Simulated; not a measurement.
# Effective band structure of Li with a Li vacancy, part 2 of 2

Wanted: the spectral function A(k,E) of Li with a Li vacancy along the parent's path.

DFT, PBE, plane-wave PAW, default files, scalar-relativistic.

So far. Step 2 (The host crystal): At the Fermi level the DOS is 0.48 states/eV a cell.

## Step 4: Unfolding onto the small cell

The supercell folds the bands of 16 small cells together. Projecting each state on the small cell's wave vectors undoes that and gives the initial-state part of what angle-resolved photoemission maps, without matrix elements.

input.yaml

```yaml
crystal:
  lattice:
    - [-5.26395, 5.26395, 1.75465]
    - [5.26395, -1.75465, 5.26395]
    - [1.75465, 5.26395, -5.26395]
  atoms:
    - { symbol: Li, position: [-0.0135237218, -0.006242364, -0.0135237218] }
    - { symbol: Li, position: [0.5034428867, 0.0090847263, 0.5034428867] }
    - { symbol: Li, position: [0.4342211599, 0.1387147636, 0.9633104965] }
    - { symbol: Li, position: [0.3157788401, 0.3612852364, 0.7866895035] }
    - { symbol: Li, position: [0.2465571133, 0.4909152737, 0.2465571133] }
    - { symbol: Li, position: [0.1877062333, 0.6457540015, 0.7036472874] }
    - { symbol: Li, position: [0.140135651, 0.7735291417, 0.140135651] }
    - { symbol: Li, position: [0.0463527126, 0.8542459985, 0.5622937667] }
    - { symbol: Li, position: [0.9633104965, 0.1387147636, 0.4342211599] }
    - { symbol: Li, position: [0.875, 0.25, 0.875] }
    - { symbol: Li, position: [0.7866895035, 0.3612852364, 0.3157788401] }
    - { symbol: Li, position: [0.7635237218, 0.506242364, 0.7635237218] }
    - { symbol: Li, position: [0.7036472874, 0.6457540015, 0.1877062333] }
    - { symbol: Li, position: [0.609864349, 0.7264708583, 0.609864349] }
    - { symbol: Li, position: [0.5622937667, 0.8542459985, 0.0463527126] }
kpoints:
  mp_grid: { grid: [4, 6, 4] }
scf:
  occupations: { method: fermi_dirac, width: 0.05 }
  n_extra_bands: 18
hamiltonian:
  xc: pbe
  pseudopotentials: { kind: paw }
output:
  forces: true
  stress: true
  dos:
    projected: true
    de: 0.05
    e_range: [-30, 12]
    method: { smearing: { sigma: 0.1, scheme: gaussian } }
  eigenstates:
    kpoints:
      - [0.0, 0.0, 0.0]
      - [0.15, -0.05, 0.15]
      - [0.3, -0.1, 0.3]
      - [0.45, -0.15, 0.45]
      - [-0.4, -0.2, -0.4]
      - [-0.25, -0.25, -0.25]
      # [... 30 more points ...]
      - [0.125, -0.125, -0.375]
      - [0.0625, -0.3125, -0.1875]
    e_range: [-9.0, 4.0]
    unfold: { supercell_matrix: [[2, -1, 0], [1, 3, 1], [0, -1, 2]] }
```

Launch:

```
> dft run input.yaml --threads 2 --pin off --max-ram 6144MiB --backend cpu --events-out ev --progress --plain --runs-dir out
```

Numbers of over 12 decimals in the logs are rounded to 6 here.

Log:

```text
[...]
Crystal: 15 atoms, lattice volume = 345.741 Å³
Basis set: ecut = 420 eV, 6775 PW (Γ), exchange–correlation on 108×108×108 points (8 copies of the dense FFT grid, shifted against one another)
Bands: 41, of which v1, the nominal top of the filled ones, is band 23 counted from 1 (22 counted from 0)
Symmetry: 4 space group operations
[...]
k-points: 34 of 96
[...]
SCF iter   1: F=—  HF=-3069.669290 eV  |F-HF|=—  |Δ(HF+E_count)|=         —  Δρ=5.45e-4  dr2=2.87e-3  ethr=1.77e-3  ⟨swp⟩=9.9  Hψ=8784  notcnv=0  defer=77
[...]
SCF iter   7: F=-3069.670745 eV  HF=-3069.670745 eV  |F-HF|=3.37e-8  |Δ(HF+E_count)|=   1.57e-7  Δρ=1.54e-6  dr2=5.13e-8  ethr=2.22e-10  ⟨swp⟩=10.8  Hψ=6156  notcnv=0
SCF 1 converged in 7 iterations: F = -3069.670745 eV  dr2 = 5.13e-8
[...]
NSCF: frozen V_eff on 38 k-points
SCF converged after 7 iterations
Free energy (F): -3069.670745 eV
[...]
Internal energy: -3069.606517 eV  (E = F + TS)
E sigma→0 (E₀):  -3069.638631 eV
Entropy (-TS):   -0.064228 eV (-4.282 meV/atom)
Fermi energy:    0.644347 eV
[...]
--- Forces (eV/Å), atoms counted from 1 ---
  atom   1  Li    -0.00162034     0.00087641    -0.00162034
  atom   2  Li    -0.00479372     0.00208224    -0.00479372
  atom   3  Li     0.00243481     0.00257680     0.00395606
  atom   4  Li    -0.00243481    -0.00257680    -0.00395606
  atom   5  Li     0.00479372    -0.00208224     0.00479372
  atom   6  Li    -0.00208616     0.00183825     0.00291434
  atom   7  Li     0.00270476     0.00044095     0.00270476
  atom   8  Li    -0.00291434    -0.00183825     0.00208616
  atom   9  Li     0.00395606     0.00257680     0.00243481
  atom  10  Li     0.00000000     0.00000000     0.00000000
  atom  11  Li    -0.00395606    -0.00257680    -0.00243481
  atom  12  Li     0.00162034    -0.00087641     0.00162034
  atom  13  Li     0.00291434     0.00183825    -0.00208616
  atom  14  Li    -0.00270476    -0.00044095    -0.00270476
  atom  15  Li     0.00208616    -0.00183825    -0.00291434
  max |Σ_I F_I| component: 1.73e-18 eV/Å
--- Stress (GPa, compression-positive) ---
       -1.081700      -0.154484       0.011469
       -0.154484      -0.936211      -0.154484
        0.011469      -0.154484      -1.081700
  P = ⅓ Tr σ = -1.0332 GPa (-10.332 kbar)
--- Band table (eV; the first three rows and the last of 34) ---
  k-point 0: bands = [... 19 lower, -0.1562, 0.2690, 0.2992, 0.3161, 0.4371, 0.5145, 0.5556, 0.7507, ... 14 higher]
  k-point 1: bands = [... 19 lower, -0.1264, 0.0120, 0.1332, 0.1864, 0.7387, 0.9812, 1.0881, 1.2313, ... 14 higher]
  k-point 2: bands = [... 19 lower, -0.1141, -0.0108, 0.1249, 0.2077, 0.5699, 0.8606, 1.6479, 1.8839, ... 14 higher]
  k-point 33: bands = [... 19 lower, -0.7484, -0.6076, 0.6666, 0.7712, 1.0841, 1.6559, 1.7387, 1.8710, ... 14 higher]
```

Wall time 29 s (2 threads of Arm Neoverse V1, shared host); peak memory 0.75 GiB.

This step gave:

- pressure: -1.033 GPa
- share of occupied states in no projected shell: 0.0852 of the occupied states in the window
- DOS at the Fermi level: 7.850 states/eV/cell

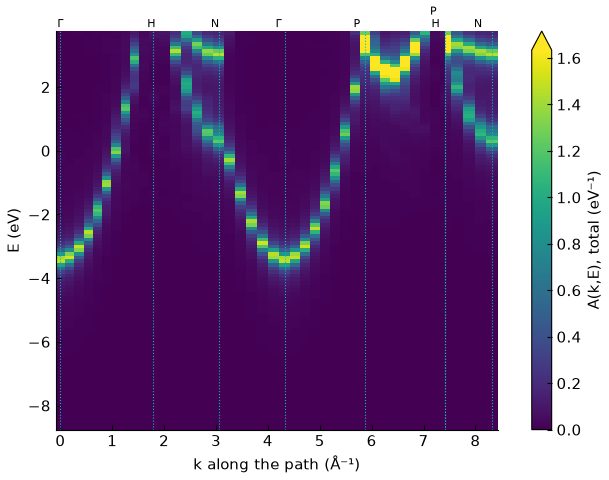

A(k,E), total over k along the path and E. Zero: Fermi level.

Peaks of A(k,E) at the labelled points: for each region the eleven nearest the zero at most, each over 6 % of that point's highest, less those above the energy where the solved bands run out; weight and spread sum the levels within three half widths or 0.3 eV, so near peaks share levels. Peaks of the spectral function:

```tsv
point	weight on	E (eV)	A (1/eV)	weight near the peak	rms spread of levels (eV)
Γ	total	-3.42	1.559	0.979	0
H	total	-1.36	0.016	0.011	0.091
H	total	0.1	0.019	0.015	0.166
H	total	1.7	0.035	0.024	0.114
H	total	3.1	0.033	0.064	0.251
H	total	3.66	0.079	0.063	0.241
N	total	0.32	1.232	0.95	0.165
N	total	3.04	1.477	0.954	0.046
P	total	3.36	3.697	2.777	0.167
```

The DOS has structure finer than the step of the table below, so its rows give means over 0.5 eV, whole bins alone (the curve runs from -5.12 to 3.98 eV). Peaks (eV: height): total -2.02: 5.10, 0.07: 9.07, 3.48: 11.8; Li 2s -2.73: 3.57, -2.02: 5.00, -1.32: 5.87, 0.07: 6.10, 3.17: 5.40; Li 2p* 0.97: 5.47, 1.77: 4.31, 3.48: 8.14.

* holds the states left over by the projection beside any projected weight of its own. DOS against E, zero at the Fermi level; means over each step; values in states/eV/cell:

```tsv
E (eV)	total	Li 2s	Li 2p*
-4.0	0	0	0
-3.5	0.372	0.371	8.3e-4
-3.0	2.30	2.29	0.0112
-2.5	3.12	3.08	0.0328
-2.0	4.26	4.17	0.0866
-1.5	4.90	4.69	0.208
-1.0	5.51	5.09	0.423
-0.5	6.13	5.19	0.942
0.0	7.69	5.37	2.32
0.5	8.07	3.73	4.33
1.0	7.44	2.48	4.96
1.5	5.65	1.44	4.21
2.0	3.94	0.580	3.36
2.5	2.16	0.353	1.81
3.0	6.21	2.28	3.93
3.5	10.5	3.45	7.07
```

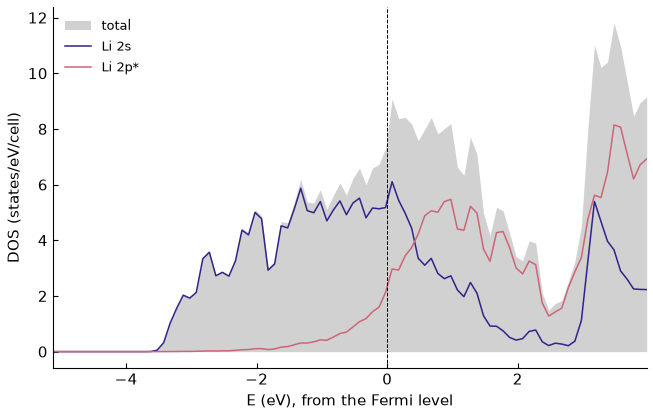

DOS, plotted against E.

Sums over each group's atoms; a table of it gives point samples, which can step over narrow peaks. DOS of the group against E, zero at the Fermi level; values in states/eV:

```tsv
E (eV)	Li6: Li 2s	Li3: Li 2s	Li2: Li 2s	Li7: Li 2s	Li1: Li 2s	Li10: Li 2s
-4	0	0	0	0	0	0
-3	0.637	0.544	0.264	0.285	0.351	0.178
-2	1.19	1.19	0.582	0.572	0.527	0.265
-1	1.31	1.41	0.627	0.666	0.700	0.361
0	1.46	1.34	0.745	0.730	0.771	0.340
1	0.609	0.797	0.363	0.314	0.224	0.148
2	0.124	0.148	0.0723	0.0744	0.0523	0.0419
3	0.612	0.582	0.264	0.266	0.229	0.139
```

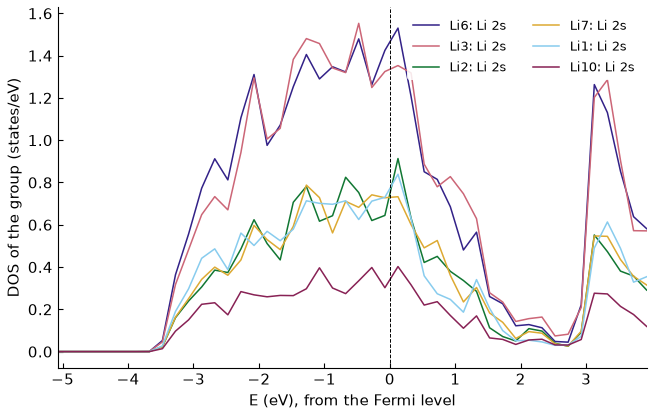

DOS of the group against E.

This run's widths, added to any smearing of the DOS itself: Gaussian 0.15 eV, Lorentzian 0.1 eV. The intensity by binding energy, zero at the Fermi level; values in % of the maximum within 13 eV:

```tsv
binding energy (eV)	21.2 eV	100 eV	1486.7 eV = 2150 eV = 9251.7 eV
-1.0	1.17	1.15	1.15
-0.5	2.82	2.77	2.76
0.0	51.5	49.9	49.6
0.5	98.7	97.4	97.1
1.0	96.0	95.7	95.7
1.5	88.8	88.9	89.0
2.0	83.5	83.8	83.9
2.5	55.7	55.9	56.0
3.0	40.5	40.7	40.8
3.5	6.95	6.99	7.00
4.0	1.17	1.17	1.17
4.5	0.636	0.637	0.637
5.0	0.420	0.420	0.420
```

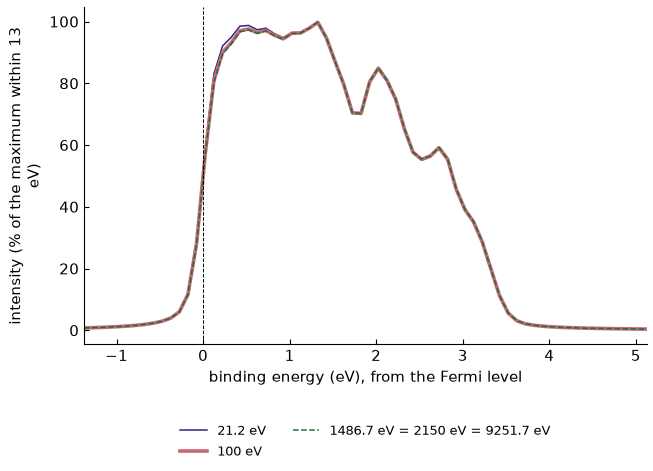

Intensity, plotted against binding energy.

Maxima picked by a test of local sharpness, so broad peaks and shoulders can be missing; peaks within 0.45 eV of a curve's cut are left out. Valence peaks, by row:

```tsv
photon energy (eV)	binding energy (eV)	height (% of the maximum within 13 eV)	main shell	its share (%)
21.2	2.75	59.08	Li 2s	99.88
21.2	2	84.95	Li 2s	99.69
21.2	1.3	100	Li 2s	99.22
21.2	1.05	96.76	Li 2s	98.94
21.2	0.75	97.86	Li 2s	98.4
21.2	0.5	99.24	Li 2s	97.66
100	2.75	59.4	Li 2s	99.98
100	2	85.28	Li 2s	99.94
100	1.3	100	Li 2s	99.85
100	1.05	96.54	Li 2s	99.8
100	0.75	97.2	Li 2s	99.69
100	0.5	97.99	Li 2s	99.55
1487	2.75	59.47	Li 2s	100
1487	2	85.35	Li 2s	100
1487	1.3	100	Li 2s	99.99
1487	1.05	96.49	Li 2s	99.99
1487	0.75	97.05	Li 2s	99.99
1487	0.5	97.7	Li 2s	99.98
2150	2.75	59.47	Li 2s	100
2150	2	85.35	Li 2s	100
2150	1.3	100	Li 2s	100
2150	1.05	96.49	Li 2s	100
2150	0.75	97.05	Li 2s	99.99
2150	0.5	97.7	Li 2s	99.99
9252	2.75	59.47	Li 2s	100
9252	2	85.35	Li 2s	100
9252	1.3	100	Li 2s	100
9252	1.05	96.49	Li 2s	100
9252	0.75	97.05	Li 2s	100
9252	0.5	97.69	Li 2s	100
```

Table of broadened DOS, unweighted empty DOS by E, zero at the Fermi level; read off at these points:

```tsv
E (eV)	broadened DOS, unweighted empty DOS (states/eV/cell)
-0.93	9.5e-5
-0.62	0.0176
-0.42	0.218
-0.12	2.41
-0.03	3.85
0.07	5.35
0.38	7.81
0.57	8.00
0.88	7.73
1.07	7.24
1.38	6.16
1.57	5.26
1.88	4.24
2.08	3.65
2.38	2.67
2.58	2.40
2.88	4.45
3.08	7.27
3.38	10.1
```

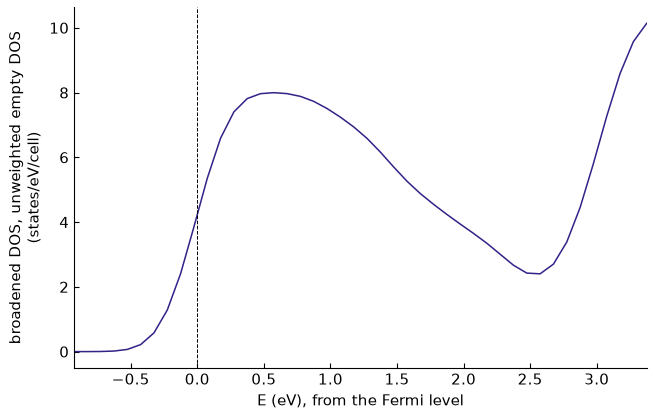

Broadened DOS, unweighted empty DOS against E.

Recipe: projected DOS times atomic cross section and asymmetry factor (linear light, 0° from the polarisation), occupied states only, Fermi edge at 300 K, a Lorentzian width of 0.1 eV growing by 0 eV per eV of binding energy, and a resolution of 0.15 eV. Curves are cut 10 eV under the photon energy, above any shell that the free atom's threshold puts out of reach, or at the lower edge of the window: 5.2 eV at 21.2 eV, 5.2 eV at 100 eV, 5.2 eV at 1486.7 eV, 5.2 eV at 2150 eV and 5.2 eV at 9251.7 eV. A star in tables and legends marks shells that hold the states left over by the projection (8.5 % of the filled ones), a stand-in for orbitals that the files don't project on. Matrix elements of the solid and inelastic losses aren't modelled, nor non-dipole terms, which matter above 3 keV.

How the area divides among the shells (%):

```tsv
shell	21.2 eV	100 eV	1486.7 eV	2150 eV	9251.7 eV
Li 2s	98.7	99.8	100.0	100.0	100.0
```

States with weight above 0.08 nearest the zero at Γ of the zone, within the window kept, -3.4 to 4.0 eV (levels that the program groups as degenerate share a row):

```tsv
E (eV)	weight, total
-3.42	0.98
```

States with weight above 0.08 nearest the zero at N of the zone, within the window kept, -3.4 to 4.0 eV (levels that the program groups as degenerate share a row):

```tsv
E (eV)	weight, total
0.31	0.48
0.31	0.24
0.69	0.23
3.01	0.48
3.07	0.46
```

States with weight above 0.08 nearest the zero at P of the zone, within the window kept, -3.4 to 4.0 eV (levels that the program groups as degenerate share a row):

```tsv
E (eV)	weight, total
3.27	0.42
3.32	0.78
3.39	0.91
3.49	0.40
3.93	0.20
```

The largest force component on a free atom is 0.005 eV/Å, so the atoms are at rest for these settings too. At the Fermi level the DOS is 7.85 states/eV a cell.

## Step 5: Summary of results

```yaml
least_gap_of_the_main_run_on_its_meshes_and_path: under 0.05 eV or none
weight_of_the_stored_levels_near_the_edges_6_ev_each_way_at_most_held_by_levels_of_under_half_a_state: 35 %, in 3.2 levels a point
strongest_listed_peak_within_13_ev_of_the_zero_at_1486p7_ev: 1.3 eV binding, mostly Li 2s
strongest_listed_peak_within_13_ev_of_the_zero_at_21p2_ev: 1.3 eV binding, mostly Li 2s
```

In words: In Li with a Li vacancy, 45 % of the unfolded weight of the stored levels near the edges (6 eV each way at most) lies in levels of weight 0.8 or more, which follow one band of the small cell, and 35 % in levels under 0.5; close or degenerate levels can share a band's weight without a visible splitting, and the cell has no clear gap on its mesh. Point labels of the unfolded spectra are those of the small cell's ideal zone; band tables of other cells use their own zones, and a strained cell shifts the points a little. One cell of 15 atoms and one direction of each star were sampled; over many such cells the split levels would merge into broadened bands.

[Logs are printed without paths, hosts, clocks, repeated set-up lines and the standing remarks that a program may print on its own settings, such as how far it seeks lower states.]

[Hosts, paths, dates, database ids (printed as entryN), source tags and the programs' standing remarks are cut or masked in the printed files.]

[Maps of the electrostatic potential energy from the program leave out the sawtooth potential of an applied field or a dipole correction, so their vacuum need not be flat; work functions include it.]
